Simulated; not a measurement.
## Li3VO4 (Pmn2_1): the host for defect calculations

Aim: the runs on the perfect crystal Li3VO4 (Pmn2_1) that a defect calculation needs first.

Calculated with an electronic-structure code; plane-wave PAW DFT, LDA; single point of the host's primitive cell on a dense mesh, in the first sound run; inputs show where later runs differ.

## Step 1: Starting point

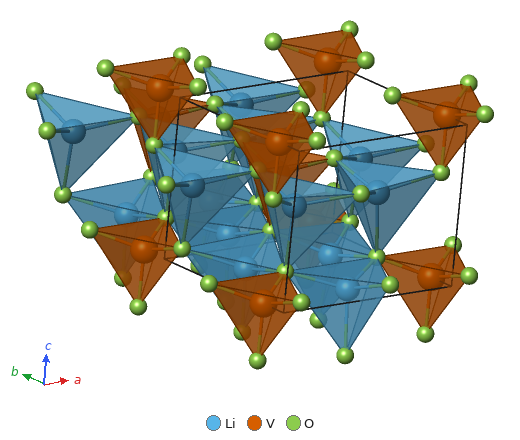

The cell as given, slightly off an axis (lithium blue, vanadium orange, oxygen green). 1×2×1 cells are drawn. Some periodic images of atoms are drawn too.

## Step 2: Primitive cell on a dense mesh

A dense mesh gives the host's converged energy, against which the supercell's sampling is tested.

Contents of dense/input.yaml:

```yaml
crystal:
  lattice:
    - [6.1884963874, 0.0, 0.0]
    - [0.0, 5.3281040998, 0.0]
    - [0.0, 0.0, 4.8145778224]
  atoms:
    - { symbol: Li, position: [0.2474250016, 0.6671768595, 0.0108647606] }
    - { symbol: Li, position: [0.2525749984, 0.3328231405, 0.5108647606] }
    - { symbol: Li, position: [0.7474250016, 0.3328231405, 0.5108647606] }
    - { symbol: Li, position: [0.7525749984, 0.6671768595, 0.0108647606] }
    - { symbol: Li, position: [0.5, 0.1693585223, 0.0112903797] }
    - { symbol: Li, position: [0.0, 0.8306414777, 0.5112903797] }
    - { symbol: V, position: [0.0, 0.1689326888, 0.0014975619] }
    - { symbol: V, position: [0.5, 0.8310673112, 0.5014975619] }
    - { symbol: O, position: [0.2270664972, 0.3207498863, 0.1112662774] }
    - { symbol: O, position: [0.0, 0.1712201206, 0.6487197532] }
    - { symbol: O, position: [0.7729335028, 0.3207498863, 0.1112662774] }
    - { symbol: O, position: [0.2729335028, 0.6792501137, 0.6112662774] }
    - { symbol: O, position: [0.7270664972, 0.6792501137, 0.6112662774] }
    - { symbol: O, position: [0.5, 0.1352885852, 0.6100262291] }
    - { symbol: O, position: [0.0, 0.8647114148, 0.1100262291] }
    - { symbol: O, position: [0.5, 0.8287798794, 0.1487197532] }
basis:
  ecutwfc: 700
  xc_grid: 2
hamiltonian:
  xc: lda
kpoints:
  mp_grid: { grid: [5, 5, 6] }
scf:
  occupations: { method: fermi_dirac, width: 0.01 }
  max_iter: 80
```

The run is started by

```console
$ dft run input.yaml --threads 4 --pin off --max-ram 7536MiB --backend cpu --events-out ev --progress --plain --runs-dir out
```

Numbers of over 12 decimals in the logs are rounded to 6 here.

Log:

```text
Engine: dft, x86_64-unknown-linux-gnu
Pseudopotentials: kind: paw
Pseudopotential: Li, paw, valence charge 3, recommended cutoff 420 eV (normal), Li.paw
Pseudopotential: V, paw, valence charge 13, recommended cutoff 420 eV (normal), V.paw
Pseudopotential: O, paw, valence charge 6, recommended cutoff 420 eV (normal), O.paw
Functional definition: SPW92
  exchange = slater_x
  correlation = pw_c
Crystal: 16 atoms, lattice volume = 158.751 Å³
Basis set: ecut = 700 eV, 6705 PW (Γ), exchange–correlation on 108×96×90 points (8 copies of the dense FFT grid, shifted against one another)
Bands: 62, of which v1, the nominal top of the filled ones, is band 46 counted from 1 (45 counted from 0)
Symmetry: 4 space group operations
Space group: Pmn21 (ITA 31), of the structure as read, at distance tolerance 5.4e-5 Å
k-points: 36 of 150 (time reversal used)
Non-local potential: Li, projectors of the file, l = 0: 3, l = 1: 2, l = 2: 1
Non-local potential: V, projectors of the file, l = 0: 3, l = 1: 2, l = 2: 3, l = 3: 1
Non-local potential: O, projectors of the file, l = 0: 2, l = 1: 2, l = 2: 1
PAW form: soft (Blöchl's): semilocal exchange-correlation on the pseudo side does not see the compensation charge
PAW frozen core: V, regenerated for the run's functional, and the local potential with it (the file was generated under x = pbe(κ = 0.804, μ = 0.219515), c = pbe(β = 0.066725))
PAW frozen core: O, regenerated for the run's functional, and the local potential with it (the file was generated under x = pbe(κ = 0.804, μ = 0.219515), c = pbe(β = 0.066725))
PAW one-centre angular grid: Li, 110 points (default); XC on 64 Gauss nodes
PAW one-centre angular grid: V, 590 points (default); XC on 64 Gauss nodes
PAW one-centre angular grid: O, 110 points (default); XC on 64 Gauss nodes
Initial density: superposition of atomic densities (neutral atoms: chi_scale 0, normalization atom), corrected by the library's trained network
Initial wavefunctions: pseudopotential atomic-orbital guess
Functional: x = slater, c = lda
SCF iter   1: F=—  HF=-11391.675835 eV  |F-HF|=—  |Δ(HF+E_count)|=         —  Δρ=1.60e-2  dr2=3.58e-1  ethr=1.77e-3  ⟨swp⟩=6.2  Hψ=8003  notcnv=0  defer=59
preconditioner: auto → Resta (q_TF=auto, 2.491 Å⁻¹)  ε∞=4.9  [insulator: Δε(μ)=4.016 eV  Ē_g=11.864 eV  σ=0.010 eV  W_gap=1.00  n_scr=38 (ndim 8)  ℏωp=23.6 eV  f_vac=0.034  D(μ)=0.00/eV (n_scr^D=0)  ε∞_Penn≈4.9]
SCF iter   2: F=—  HF=-11391.593496 eV  |F-HF|=—  |Δ(HF+E_count)|=   8.23e-2  Δρ=1.11e-2  dr2=1.91e-1  ethr=3.89e-4  ⟨swp⟩=2.5  Hψ=3842  notcnv=0  defer=432
SCF iter   3: F=—  HF=-11391.568735 eV  |F-HF|=—  |Δ(HF+E_count)|=   2.48e-2  Δρ=5.21e-3  dr2=4.68e-2  ethr=2.08e-4  ⟨swp⟩=2.3  Hψ=2821  notcnv=0  defer=180
automatic band count: iteration 3 solves 55 bands in place of 62: the levels show a gap, and the empty bands left out lie too high to hold charge; the band table lists the bands solved (type scf.n_extra_bands for more)
SCF iter   4: F=—  HF=-11391.560972 eV  |F-HF|=—  |Δ(HF+E_count)|=   7.76e-3  Δρ=2.30e-3  dr2=8.99e-3  ethr=5.08e-5  ⟨swp⟩=2.1  Hψ=2702  notcnv=0  defer=180
SCF iter   5: F=—  HF=-11391.558950 eV  |F-HF|=—  |Δ(HF+E_count)|=   2.02e-3  Δρ=7.08e-4  dr2=8.48e-4  ethr=9.77e-6  ⟨swp⟩=2.0  Hψ=2758  notcnv=0  defer=180
SCF iter   6: F=—  HF=-11391.558828 eV  |F-HF|=—  |Δ(HF+E_count)|=   1.22e-4  Δρ=2.53e-4  dr2=9.45e-5  ethr=9.22e-7  ⟨swp⟩=2.0  Hψ=2979  notcnv=0  defer=180
SCF iter   7: F=—  HF=-11391.558867 eV  |F-HF|=—  |Δ(HF+E_count)|=   3.94e-5  Δρ=4.48e-5  dr2=2.52e-6  ethr=1.03e-7  ⟨swp⟩=2.0  Hψ=2642  notcnv=0  defer=180
SCF iter   8: F=—  HF=-11391.558869 eV  |F-HF|=—  |Δ(HF+E_count)|=   1.64e-6  Δρ=9.74e-6  dr2=1.92e-7  ethr=2.74e-9  ⟨swp⟩=2.5  Hψ=3051  notcnv=0  defer=180
SCF iter   9: F=-11391.558869 eV  HF=-11391.558869 eV  |F-HF|=5.38e-8  |Δ(HF+E_count)|=   1.01e-7  Δρ=6.08e-6  dr2=7.09e-8  ethr=1.73e-10  ⟨swp⟩=2.0  Hψ=3780  notcnv=0
SCF 1 converged in 9 iterations: F = -11391.558869 eV  dr2 = 7.09e-8
  greatest PAW one-centre occupation: 1.000 electrons in one spin orbital (limit 2), on the Li atom at site 2 (counted from 0), in its partial waves of l = 0
SCF converged after 9 iterations
Free energy (F): -11391.558869 eV
Harris-Foulkes:  -11391.558869 eV  (|F-HF|=5.38e-8)
Internal energy: -11391.558869 eV  (E = F + TS)
E sigma→0 (E₀):  -11391.558869 eV
Fermi energy:    5.332446 eV
--- Per-component energies (eV) ---
  E_band       = -1201.334579
  E_kinetic    = 2208.042951
  E_local      = -7072.733078  (includes V_loc(G=0)·N_el)
  E_nonlocal   = 112.657199
  E_hartree    = 2733.758278
  E_xc         = -905.814099
  E_vxc        = -1163.211007  (∫ρ·V_xc dr)
  E_paw        = -3407.668040  (= ΣΔE_a)
  E_vpaw       = -753.621370  (= ΣTr[D̂ρ^β])
  E_aug_tail   = 0.001659  (compensation charges beyond the density's cutoff)
  E_ewald      = -5061.271411
  E_core_change = 1.467671  (= ΣΔE_core)
  E_smearing   = -0.000000  (= −TS)
  E_closure    = 0.000000  (closes the sum)
  Σ components = -11391.558869   (vs F -11391.558869, Δ=0.00e0)
```

Run time: 3.9 s. Hardware: 4 threads of AMD EPYC 9R45, shared host; peak memory 1.1 GiB.

## Step 3: Self-consistent run

This step: plane-wave PAW DFT, LDA; single point of the defect-free supercell, a test of its k-points.

System of this step: Li3VO4 (Pmn2_1). The cell holds 64 atoms: 24 Li, 8 V and 32 O. Cell: a = 9.480 Å, b = 9.480 Å, c = 9.480 Å, α = 98.5°, β = 111.6°, γ = 119.0°.

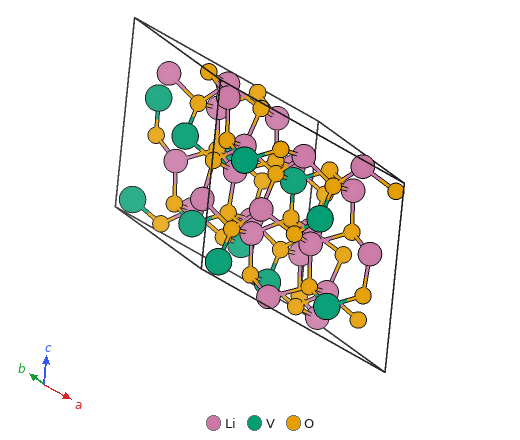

The cell of this step (lithium pink, vanadium teal, oxygen orange). Some periodic images of atoms are drawn too.

Contents of pristine.sampling/input.yaml:

```yaml
crystal:
  lattice:
    - [-6.1884963874, 5.3281040998, 4.8145778224]
    - [6.1884963874, -5.3281040998, 4.8145778224]
    - [6.1884963874, 5.3281040998, -4.8145778224]
  atoms:
    - { symbol: Li, position: [0.3390208101, 0.1291448811, 0.4573009306] }
    - { symbol: Li, position: [0.3390208101, 0.6291448811, 0.9573009306] }
    - { symbol: Li, position: [0.8390208101, 0.1291448811, 0.9573009306] }
    - { symbol: Li, position: [0.8390208101, 0.6291448811, 0.4573009306] }
    - { symbol: Li, position: [0.4218439505, 0.3817198795, 0.2926990694] }
    - { symbol: Li, position: [0.4218439505, 0.8817198795, 0.7926990694] }
    - { symbol: Li, position: [0.9218439505, 0.3817198795, 0.7926990694] }
    - { symbol: Li, position: [0.9218439505, 0.8817198795, 0.2926990694] }
    - { symbol: Li, position: [0.4218439505, 0.1291448811, 0.040124071] }
    - { symbol: Li, position: [0.4218439505, 0.6291448811, 0.540124071] }
    - { symbol: Li, position: [0.9218439505, 0.1291448811, 0.540124071] }
    - { symbol: Li, position: [0.9218439505, 0.6291448811, 0.040124071] }
    - { symbol: Li, position: [0.3390208101, 0.3817198795, 0.709875929] }
    - { symbol: Li, position: [0.3390208101, 0.8817198795, 0.209875929] }
    - { symbol: Li, position: [0.8390208101, 0.3817198795, 0.209875929] }
    - { symbol: Li, position: [0.8390208101, 0.8817198795, 0.709875929] }
    - { symbol: Li, position: [0.090324451, 0.2556451898, 0.3346792611] }
    - { symbol: Li, position: [0.090324451, 0.7556451898, 0.8346792611] }
    - { symbol: Li, position: [0.590324451, 0.2556451898, 0.8346792611] }
    - { symbol: Li, position: [0.590324451, 0.7556451898, 0.3346792611] }
    - { symbol: Li, position: [0.1709659287, 0.2556451898, 0.9153207389] }
    - { symbol: Li, position: [0.1709659287, 0.7556451898, 0.4153207389] }
    - { symbol: Li, position: [0.6709659287, 0.2556451898, 0.4153207389] }
    - { symbol: Li, position: [0.6709659287, 0.7556451898, 0.9153207389] }
    - { symbol: V, position: [0.0852151253, 0.0007487809, 0.0844663444] }
    - { symbol: V, position: [0.0852151253, 0.5007487809, 0.5844663444] }
    - { symbol: V, position: [0.5852151253, 0.0007487809, 0.5844663444] }
    - { symbol: V, position: [0.5852151253, 0.5007487809, 0.0844663444] }
    - { symbol: V, position: [0.1662824365, 0.0007487809, 0.6655336556] }
    - { symbol: V, position: [0.1662824365, 0.5007487809, 0.1655336556] }
    - { symbol: V, position: [0.6662824365, 0.0007487809, 0.1655336556] }
    - { symbol: V, position: [0.6662824365, 0.5007487809, 0.6655336556] }
    - { symbol: O, position: [0.2160080819, 0.1691663873, 0.2739081917] }
    - { symbol: O, position: [0.2160080819, 0.6691663873, 0.7739081917] }
    - { symbol: O, position: [0.7160080819, 0.1691663873, 0.7739081917] }
    - { symbol: O, position: [0.7160080819, 0.6691663873, 0.2739081917] }
    - { symbol: O, position: [0.4099699369, 0.3243598766, 0.0856100603] }
    - { symbol: O, position: [0.4099699369, 0.8243598766, 0.5856100603] }
    - { symbol: O, position: [0.9099699369, 0.3243598766, 0.5856100603] }
    - { symbol: O, position: [0.9099699369, 0.8243598766, 0.0856100603] }
    - { symbol: O, position: [0.2160080819, 0.4420998901, 0.5468416946] }
    - { symbol: O, position: [0.2160080819, 0.9420998901, 0.0468416946] }
    - { symbol: O, position: [0.7160080819, 0.4420998901, 0.0468416946] }
    - { symbol: O, position: [0.7160080819, 0.9420998901, 0.5468416946] }
    - { symbol: O, position: [0.1452581956, 0.4420998901, 0.9760918083] }
    - { symbol: O, position: [0.1452581956, 0.9420998901, 0.4760918083] }
    - { symbol: O, position: [0.6452581956, 0.4420998901, 0.4760918083] }
    - { symbol: O, position: [0.6452581956, 0.9420998901, 0.9760918083] }
    - { symbol: O, position: [0.1452581956, 0.1691663873, 0.7031583054] }
    - { symbol: O, position: [0.1452581956, 0.6691663873, 0.2031583054] }
    - { symbol: O, position: [0.6452581956, 0.1691663873, 0.2031583054] }
    - { symbol: O, position: [0.6452581956, 0.6691663873, 0.7031583054] }
    - { symbol: O, position: [0.3726574072, 0.0550131146, 0.8176442926] }
    - { symbol: O, position: [0.3726574072, 0.5550131146, 0.3176442926] }
    - { symbol: O, position: [0.8726574072, 0.0550131146, 0.3176442926] }
    - { symbol: O, position: [0.8726574072, 0.5550131146, 0.8176442926] }
    - { symbol: O, position: [0.487368822, 0.0550131146, 0.4323557074] }
    - { symbol: O, position: [0.487368822, 0.5550131146, 0.9323557074] }
    - { symbol: O, position: [0.987368822, 0.0550131146, 0.9323557074] }
    - { symbol: O, position: [0.987368822, 0.5550131146, 0.4323557074] }
    - { symbol: O, position: [0.4887498163, 0.3243598766, 0.6643899397] }
    - { symbol: O, position: [0.4887498163, 0.8243598766, 0.1643899397] }
    - { symbol: O, position: [0.9887498163, 0.3243598766, 0.1643899397] }
    - { symbol: O, position: [0.9887498163, 0.8243598766, 0.6643899397] }
basis:
  ecutwfc: 700
  xc_grid: 2
hamiltonian:
  xc: lda
kpoints:
  mp_grid: { grid: [1, 1, 1] }
scf:
  occupations: { method: fermi_dirac, width: 0.01 }
  max_iter: 80
```

Log:

```text
[...]
Crystal: 64 atoms, lattice volume = 635.003 Å³
Basis set: ecut = 700 eV, 26733 PW (Γ), exchange–correlation on 180×180×180 points (8 copies of the dense FFT grid, shifted against one another)
Bands: 248, of which v1, the nominal top of the filled ones, is band 184 counted from 1 (183 counted from 0)
Symmetry: 16 space group operations
[...]
k-points: 1
[...]
SCF iter   1: F=—  HF=-45566.631443 eV  |F-HF|=—  |Δ(HF+E_count)|=         —  Δρ=1.59e-2  dr2=1.42e0  ethr=1.77e-3  ⟨swp⟩=6.0  Hψ=833  notcnv=0  defer=30
[...]
SCF iter   9: F=-45566.165919 eV  HF=-45566.165920 eV  |F-HF|=2.23e-7  |Δ(HF+E_count)|=   3.21e-7  Δρ=6.14e-6  dr2=2.90e-7  ethr=1.73e-10  ⟨swp⟩=2.0  Hψ=401  notcnv=0
SCF 1 converged in 9 iterations: F = -45566.165919 eV  dr2 = 2.90e-7
[...]
SCF converged after 9 iterations
Free energy (F): -45566.165919 eV
[...]
Internal energy: -45566.165919 eV  (E = F + TS)
E sigma→0 (E₀):  -45566.165919 eV
Fermi energy:    5.322538 eV
[...]
```

The job ended after 2.2 s (4 threads; peak memory 1.5 GiB; 7.9 s of CPU time).

This step gave:

| Quantity | Value |
| --- | --- |
| energy over dense mesh | 0.001087 eV/atom |

(Continued in part 2 of 3.)

[Logs are printed without paths, hosts, clocks, repeated set-up lines and the standing remarks that a program may print on its own settings, such as how far it seeks lower states.]

[Hosts, paths, dates, database ids (printed as entryN), source tags and the programs' standing remarks are cut or masked in the printed files.]

[Runs of the host that timed out are not shown.]

[For some hosts the program warned that the k-mesh of the response run may be too coarse for force constants and the static dielectric constant; such warnings are not always shown.]
